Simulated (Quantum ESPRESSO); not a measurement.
Consider CaTiO3 (perovskite at 1598 K, I4/mcm).

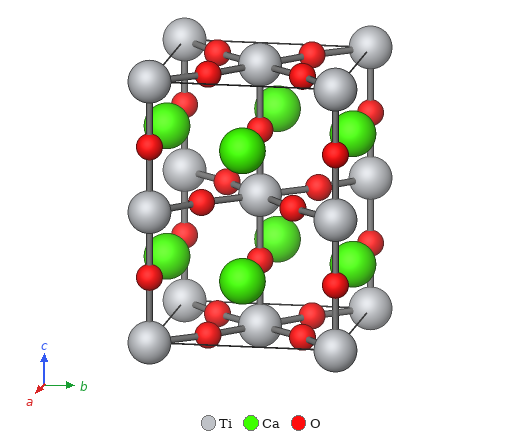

The structure (titanium light grey, calcium green, oxygen red). Some periodic images of atoms are drawn too.

```cif
data_structure
_symmetry_space_group_name_H-M 'P 1'
_symmetry_Int_Tables_number 1
_cell_length_a 5.5008
_cell_length_b 5.5008
_cell_length_c 5.5008
_cell_angle_alpha 120.029
_cell_angle_beta 120.029
_cell_angle_gamma 89.949
_cell_volume 117.65
loop_
_atom_site_label
_atom_site_type_symbol
_atom_site_fract_x
_atom_site_fract_y
_atom_site_fract_z
_atom_site_occupancy
Ti1 Ti 0.50000 0.50000 0.00000 1
Ti2 Ti 0.00000 0.00000 0.00000 1
Ca3 Ca 0.25000 0.75000 0.50000 1
Ca4 Ca 0.75000 0.25000 0.50000 1
O5 O 0.77160 0.72840 0.50000 1
O6 O 0.27160 0.77160 0.04320 1
O7 O 0.22840 0.27160 0.50000 1
O8 O 0.72840 0.22840 0.95680 1
O9 O 0.75000 0.75000 0.00000 1
O10 O 0.25000 0.25000 0.00000 1
```

Absorber: atom 1, with 6 O at 1.95 Å (octahedral, site symmetry 4/m). Method: Quantum ESPRESSO XSpectra, PBEsol, full core hole (charged cell), 10-atom cell with 5.5 Å between holes, 5×5×5 k points, dipole transitions, Lorentzian half width 0.47 eV up to 4 eV, rising linearly to 4 eV at 25 eV (counted from xe0, 0.3 eV below the zero used here).

Q: Predict the near-edge structure at the Ti K edge.

Main maxima up to 30 eV above the zero (height): 5.9 eV (0.49), 16.1 eV (2.48) and 23.6 eV (2.63). A K edge sees empty p states. The first eV above the zero hold little dipole weight, as the lowest empty bands are of d character; the main edge, of 4p character, rises through 0.6 near 11 eV above the zero. The total-energy difference plus the lowest empty eigenvalue puts the zero at 4978.97 eV. One term is added: -22.82 eV, since the hole is spin-paired here and a spin-polarised one costs that much less in the free atom (computed apart). The photon energy is then 4956.15 eV. The tabulated edge of the element is 4966 eV. The functional and the charged cell's background leave an error in such absolute values: in the free atom PBEsol prices this hole 6.2 eV below PBE (computed apart), and PBE is itself good to a few eV.

The Ti K spectrum (energy from the lowest empty level; intensity scaled to a mean of 1 over the first 20 eV; the points at xe0, where the cut of filled states can leave a spike, are interpolated; polarised curves are means over the symmetry-equivalent atoms):

| E (eV) | isotropic | ε ⊥ c | ε ∥ c |
| --- | --- | --- | --- |
| -2.0 | 0.02 | 0.02 | 0.02 |
| -0.5 | 0.03 | 0.03 | 0.03 |
| 1.0 | 0.05 | 0.05 | 0.05 |
| 2.5 | 0.14 | 0.14 | 0.13 |
| 4.0 | 0.12 | 0.12 | 0.12 |
| 5.5 | 0.44 | 0.43 | 0.44 |
| 7.0 | 0.33 | 0.33 | 0.34 |
| 8.5 | 0.31 | 0.31 | 0.31 |
| 10.0 | 0.47 | 0.47 | 0.46 |
| 11.5 | 0.76 | 0.77 | 0.74 |
| 13.0 | 1.25 | 1.26 | 1.24 |
| 14.5 | 2.05 | 2.06 | 2.04 |
| 16.0 | 2.48 | 2.49 | 2.46 |
| 17.5 | 2.34 | 2.36 | 2.32 |
| 19.0 | 2.23 | 2.25 | 2.20 |
| 20.5 | 2.31 | 2.32 | 2.29 |
| 22.0 | 2.52 | 2.51 | 2.53 |
| 23.5 | 2.63 | 2.61 | 2.68 |
| 25.0 | 2.57 | 2.56 | 2.60 |
| 26.5 | 2.45 | 2.45 | 2.45 |
| 28.0 | 2.34 | 2.34 | 2.32 |
| 29.5 | 2.28 | 2.29 | 2.26 |
| 31.0 | 2.23 | 2.24 | 2.21 |

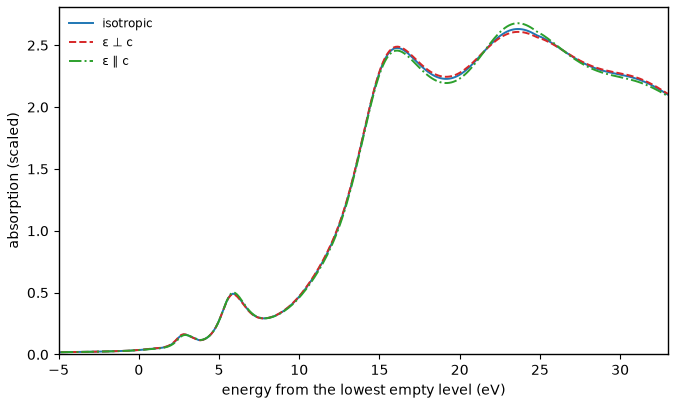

The Ti K edge.

Quadrupole 1s→3d transitions, which feed the pre-edge, are not in the dipole spectrum. The holes are only 5.5 Å apart, so the shape is probably not converged with cell size; no larger cell was run here. Lifetime broadening is put in by hand, and intensities beyond about 20 eV depend on it and on the partial waves. The structure is a published determination, not relaxed.

Measured cost of the runs behind these results (PBEsol, CaTiO3, 10 atoms, cutoff 47 Ry), on shared hosts:

| program | run | k-mesh | core hole | hardware | wall time |
| --- | --- | --- | --- | --- | --- |
| Quantum ESPRESSO's pw.x | SCF | 7×7×7 | – | 4 MPI ranks of Arm Neoverse V1 | 3 min |
| Quantum ESPRESSO's pw.x | SCF | 5×5×5 | FCH | 4 MPI ranks of Arm Neoverse V1 | 1.7 min |
| Quantum ESPRESSO's xspectra.x | a stored spectrum broadened anew | 5×5×5 | FCH | 1 thread of Arm Neoverse V1 | 4.1 s |

Each time is that of one step. Some steps read the files of earlier runs, which need not all be listed here.

[Banner, clock and machine lines of the logs are left out without a mark of their own.]

[Logs are printed without paths, hosts, clocks, repeated set-up lines and the standing remarks that a program may print on its own settings, such as how far it seeks lower states.]

[Hosts, paths, dates, database ids (printed as entryN), source tags and the programs' standing remarks are cut or masked in the printed files.]

[Lists of maxima count a maximum above −3 eV only where it reaches 4 % of the highest in the window and stands out from its surroundings by 2 % of it (1.5 % where it reaches 55 %); shoulders and weaker maxima are passed over, and of the rest the first, up to two pre-edge ones and the few strongest are named.]

[This study's Quantum ESPRESSO runs used version 7.5.]
